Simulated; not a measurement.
# Optical response of MoSe2

Aim: the dielectric function of MoSe2, and the optical constants that follow from it. The cell comes from an older database entry, whose edges can differ from later determinations, mostly by under a per cent.

Method: DFT, PBE, plane-wave PAW, default files, scalar-relativistic, independent-particle optical response without local fields.

The database entry behind the starting cell has ideal inner coordinates that were not refined, so it need not match the best structure at ambient conditions.

### Step 1. Set-up

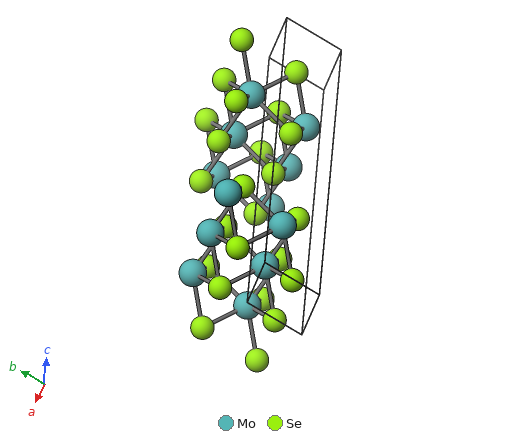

The cell as given, from a free direction (molybdenum teal, selenium green). 3×2×1 cells are drawn.

### Step 2. Ground state and bands

The self-consistent density comes first; it also tells whether there is a gap, which decides the occupations and the need for a Drude term.

This step: DFT, PBE, plane-wave PAW, default files, scalar-relativistic, ground state.

File input.yaml:

```yaml
crystal:
  lattice:
    - [3.288, 0.0, 0.0]
    - [-1.644, 2.8474915276, 0.0]
    - [0.0, 0.0, 12.9]
  atoms:
    - { symbol: Mo, position: [0.6666666667, 0.3333333333, 0.75] }
    - { symbol: Mo, position: [0.3333333333, 0.6666666667, 0.25] }
    - { symbol: Se, position: [0.6666666667, 0.3333333333, 0.375] }
    - { symbol: Se, position: [0.3333333333, 0.6666666667, 0.875] }
    - { symbol: Se, position: [0.6666666667, 0.3333333333, 0.125] }
    - { symbol: Se, position: [0.3333333333, 0.6666666667, 0.625] }
kpoints:
  mp_grid: { grid: [8, 8, 2] }
  band_path:
    path:
      - [[0.0, 0.0, 0.0], [0.5, 0.0, 0.0], [0.33333333, 0.33333333, 0.0], [0.0, 0.0, 0.0], [0.0, 0.0, 0.5], [0.5, 0.0, 0.5], [0.33333333, 0.33333333, 0.5], [0.0, 0.0, 0.5]]
      - [[0.5, 0.0, 0.5], [0.5, 0.0, 0.0]]
      - [[0.33333333, 0.33333333, 0.0], [0.33333333, 0.33333333, 0.5]]
    npoints: 7
scf:
  occupations: { method: fermi_dirac, width: 0.05 }
  n_extra_bands: 10
hamiltonian:
  xc: pbe
  pseudopotentials: { kind: paw }
output:
  forces: true
  stress: true
  populations: true
  write_bands: true
  write_density: true
  write_potential: true
  elf: true
  volumetric_format: npy
```

Launch:

```sh
dft run input.yaml --threads 4 --pin off --max-ram 8192MiB --backend cpu --events-out ev --progress --plain --runs-dir out
```

Numbers of over 12 decimals in the logs are rounded to 6 here.

Log:

```text
scf.n_extra_bands = 10 over 46 filled bands (N_el = 92.0): the run solves 56 bands
Engine: dft, aarch64-unknown-linux-gnu
Pseudopotentials: kind: paw
Pseudopotential: Mo, paw, valence charge 14, recommended cutoff 420 eV (normal), Mo.paw
Pseudopotential: Se, paw, valence charge 16, recommended cutoff 420 eV (normal), Se.paw
Functional definition: PBE
  parameter kappa = 0.804
  parameter beta = 0.066725
  exchange = pbe_x(kappa = kappa, mu = beta*pi^2/3)
  correlation = pbe_c(beta = beta)
Crystal: 6 atoms, lattice volume = 120.777 Å³
Basis set: ecut = 420 eV, 2395 PW (Γ), exchange–correlation on 48×48×180 points (8 copies of the dense FFT grid, shifted against one another)
Bands: 56, of which v1, the nominal top of the filled ones, is band 46 counted from 1 (45 counted from 0)
Symmetry: 24 space group operations
Space group: P63/mmc (ITA 194), of the structure as read, at distance tolerance 4.9e-5 Å
k-points: 20 of 128
Non-local potential: Mo, projectors of the file, l = 0: 3, l = 1: 2, l = 2: 2, l = 3: 1
Non-local potential: Se, projectors of the file, l = 0: 2, l = 1: 2, l = 2: 3, l = 3: 1
PAW form: soft (Blöchl's): semilocal exchange-correlation on the pseudo side does not see the compensation charge
PAW one-centre angular grid: Mo, 590 points (default); XC on 64 Gauss nodes
PAW one-centre angular grid: Se, 590 points (default); XC on 64 Gauss nodes
Initial density: superposition of atomic densities (neutral atoms: chi_scale 0, normalization atom), corrected by the library's trained network
Initial wavefunctions: pseudopotential atomic-orbital guess
Functional: x = pbe(κ = 0.804, μ = 0.219515), c = pbe(β = 0.066725)
SCF iter   1: F=—  HF=-31792.205836 eV  |F-HF|=—  |Δ(HF+E_count)|=         —  Δρ=4.89e-3  dr2=7.83e-3  ethr=1.77e-3  ⟨swp⟩=6.2  Hψ=3944  notcnv=0  defer=1
preconditioner: auto → Resta (q_TF=auto, 2.607 Å⁻¹)  ε∞=6.3  [insulator: Δε(μ)=0.945 eV  Ē_g=8.801 eV  σ=0.050 eV  W_gap=1.00  n_scr=40 (ndim 8)  ℏωp=20.3 eV  f_vac=0.059  D(μ)=0.00/eV (n_scr^D=0)  ε∞_Penn≈6.3]
SCF iter   2: F=—  HF=-31792.214844 eV  |F-HF|=—  |Δ(HF+E_count)|=   9.01e-3  Δρ=2.81e-3  dr2=2.44e-3  ethr=8.51e-6  ⟨swp⟩=2.0  Hψ=1725  notcnv=0  defer=10
SCF iter   3: F=—  HF=-31792.218891 eV  |F-HF|=—  |Δ(HF+E_count)|=   4.05e-3  Δρ=9.67e-4  dr2=1.74e-3  ethr=2.65e-6  ⟨swp⟩=2.1  Hψ=1532  notcnv=0  defer=10
SCF iter   4: F=—  HF=-31792.218887 eV  |F-HF|=—  |Δ(HF+E_count)|=   3.95e-6  Δρ=1.13e-4  dr2=9.24e-6  ethr=1.89e-6  ⟨swp⟩=2.2  Hψ=1343  notcnv=0  defer=10
SCF iter   5: F=—  HF=-31792.218878 eV  |F-HF|=—  |Δ(HF+E_count)|=   8.68e-6  Δρ=3.59e-5  dr2=1.71e-6  ethr=1.00e-8  ⟨swp⟩=2.0  Hψ=1915  notcnv=0  defer=10
SCF iter   6: F=—  HF=-31792.218879 eV  |F-HF|=—  |Δ(HF+E_count)|=   1.37e-6  Δρ=9.33e-6  dr2=2.78e-7  ethr=1.85e-9  ⟨swp⟩=2.0  Hψ=1474  notcnv=0  defer=10
SCF iter   7: F=-31792.218879 eV  HF=-31792.218879 eV  |F-HF|=7.35e-9  |Δ(HF+E_count)|=   1.04e-7  Δρ=2.78e-6  dr2=1.78e-8  ethr=1.09e-10  ⟨swp⟩=12.8  Hψ=8086  notcnv=0
SCF 1 converged in 7 iterations: F = -31792.218879 eV  dr2 = 1.78e-8
  greatest PAW one-centre occupation: 1.000 electrons in one spin orbital (limit 2), on the Se atom at site 4 (counted from 0), in its partial waves of l = 2
NSCF: frozen V_eff on 66 k-points
SCF converged after 7 iterations
Free energy (F): -31792.218879 eV
Harris-Foulkes:  -31792.218879 eV  (|F-HF|=7.35e-9)
Internal energy: -31792.218874 eV  (E = F + TS)
E sigma→0 (E₀):  -31792.218877 eV
Entropy (-TS):   -0.000005 eV (-0.001 meV/atom)
Fermi energy:    12.990417 eV
--- Per-component energies (eV) ---
  E_band       = -1628.646744
  E_kinetic    = 1365.639292
  E_local      = -12145.325381  (includes V_loc(G=0)·N_el)
  E_nonlocal   = -2095.765457
  E_hartree    = 5758.084055
  E_xc         = -788.295579
  E_vxc        = -856.830936  (∫ρ·V_xc dr)
  E_paw        = -14048.187101  (= ΣΔE_a)
  E_vpaw       = 587.482255  (= ΣTr[D̂ρ^β])
  E_aug_tail   = -0.002290  (compensation charges beyond the density's cutoff)
  E_ewald      = -9838.366413
  E_smearing   = -0.000005  (= −TS)
  E_closure    = 0.000000  (closes the sum)
  Σ components = -31792.218879   (vs F -31792.218879, Δ=0.00e0)
--- Forces (eV/Å), atoms counted from 1 ---
  atom   1  Mo     0.00000000     0.00000000     0.00000000
  atom   2  Mo    -0.00000000    -0.00000000    -0.00000000
  atom   3  Se     0.00000000    -0.00000000     1.10228760
  atom   4  Se     0.00000000     0.00000000     1.10228760
  atom   5  Se    -0.00000000    -0.00000000    -1.10228760
  atom   6  Se     0.00000000     0.00000000    -1.10228760
  max |Σ_I F_I| component: 6.94e-18 eV/Å
--- Stress (GPa, compression-positive) ---
        6.231510       0.000000      -0.000000
        0.000000       6.231510       0.000000
       -0.000000       0.000000      11.648406
  P = ⅓ Tr σ = 8.0371 GPa (80.371 kbar)
--- Band table (eV; the first three rows and the last of 20) ---
  k-point 0: bands = [... 42 lower, 10.7573, 11.5061, 11.7089, 12.5872, 14.9951, 14.9951, 15.0458, 15.0458, ... 6 higher]
  k-point 1: bands = [... 42 lower, 10.7379, 10.7379, 12.3914, 12.3914, 15.0125, 15.0125, 15.0125, 15.0125, ... 6 higher]
  k-point 2: bands = [... 42 lower, 10.8328, 11.5119, 11.8761, 12.1941, 14.5585, 14.5703, 14.7270, 14.9055, ... 6 higher]
  k-point 19: bands = [... 42 lower, 10.0850, 10.0850, 11.8884, 11.8884, 13.6442, 13.6442, 14.8655, 14.8655, ... 6 higher]
--- Löwdin populations: 6 sites ---
  site symbol       q [e]
     0     Mo     13.7915
     1     Mo     13.7915
     2     Se     16.0185
     3     Se     16.0185
     4     Se     16.0185
     5     Se     16.0185
  spilling = 0.003726 (of n_electrons = 92.000000)
```

The job ended after 4.5 s (4 threads of Arm Neoverse V2, shared host; peak memory 0.59 GiB).

Reading the cycles: dr2 is the Hartree energy of the density residual (eV), the measure of convergence; HF is the Harris–Foulkes estimate of the energy, which meets the free energy F at convergence.

Read-outs, printed or worked out from the files:

| Quantity | Value |
| --- | --- |
| free energy | -31792.2189 eV |
| Fermi energy | 12.99 eV |
| gap by band count | 0.9385 eV |
| electrons | 92 |
| symmetry operations | 24 |
| pressure | 8.037 GPa |
| volume | 120.8 Å³ |
| gap on the path | 0.8575 eV |
| least direct gap on the path | 1.377 eV |

There is a gap, 0.86 eV on the path, so no carriers' term is needed. The cell is left with a pressure of 8.0 GPa and forces up to 1.10 eV/Å, as it stands unrelaxed at this level.

The electronic bands at the labelled points (eV, zero at the Fermi level; v1 is the highest filled band, c1 the lowest empty one):

| point | v4 | v3 | v2 | v1 | c1 | c2 | c3 | c4 |
| --- | --- | --- | --- | --- | --- | --- | --- | --- |
| Γ | -2.23 | -1.48 | -1.28 | -0.40 | 2.00 | 2.00 | 2.06 | 2.06 |
| M | -1.80 | -1.73 | -1.62 | -1.61 | 0.96 | 1.01 | 1.33 | 1.59 |
| K | -2.87 | -2.87 | -1.06 | -0.89 | 0.48 | 0.48 | 1.36 | 2.27 |
| Γ | -2.23 | -1.48 | -1.28 | -0.40 | 2.00 | 2.00 | 2.06 | 2.06 |
| A | -2.25 | -2.25 | -0.60 | -0.60 | 2.02 | 2.02 | 2.02 | 2.02 |
| L | -1.71 | -1.71 | -1.66 | -1.66 | 0.98 | 0.98 | 1.47 | 1.47 |
| H | -3.01 | -3.01 | -0.99 | -0.99 | 0.49 | 0.49 | 1.81 | 1.81 |
| A | -2.25 | -2.25 | -0.60 | -0.60 | 2.02 | 2.02 | 2.02 | 2.02 |
| jump to L | -1.71 | -1.71 | -1.66 | -1.66 | 0.98 | 0.98 | 1.47 | 1.47 |
| M | -1.80 | -1.73 | -1.62 | -1.61 | 0.96 | 1.01 | 1.33 | 1.59 |
| jump to K | -2.87 | -2.87 | -1.06 | -0.89 | 0.48 | 0.48 | 1.36 | 2.27 |
| H | -3.01 | -3.01 | -0.99 | -0.99 | 0.49 | 0.49 | 1.81 | 1.81 |

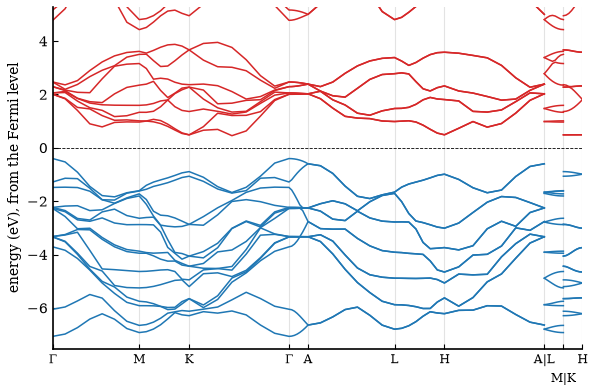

Electronic bands along the path; lines of filled and empty bands in two colours.

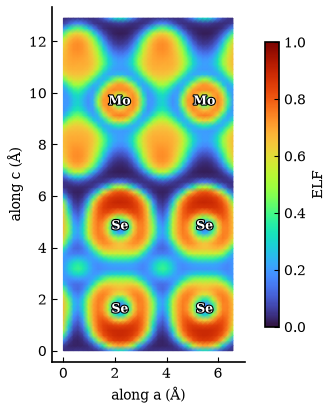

ELF in the ac plane at fractional y = 0.333, with atoms of Mo and Se within 0.2 Å of it. It is the smooth field of the valence electrons, not physical close to the nuclei.

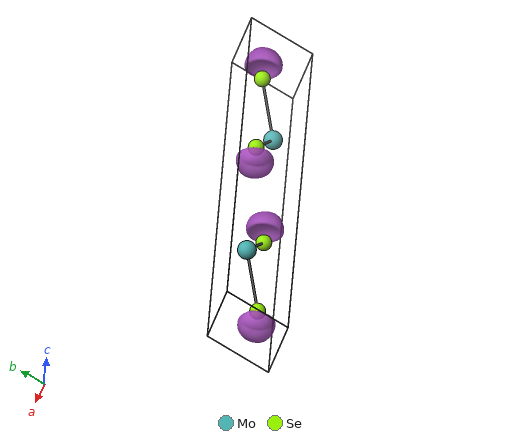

Surface of ELF = 0.82.

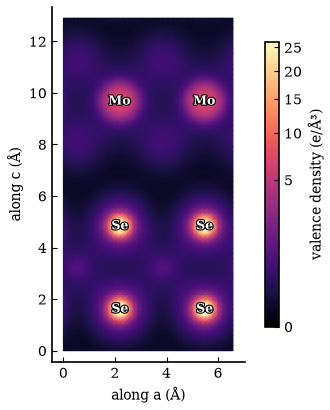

Valence density in the ac plane at fractional y = 0.333, with atoms of Mo and Se within 0.2 Å of it. It is the smooth field of the valence electrons, not physical close to the nuclei. The colour scale is stretched toward low values.

(Continued in part 2 of 2.)

[Logs are printed without paths, hosts, clocks, repeated set-up lines and the standing remarks that a program may print on its own settings, such as how far it seeks lower states.]

[Hosts, paths, dates, database ids (printed as entryN), source tags and the programs' standing remarks are cut or masked in the printed files.]
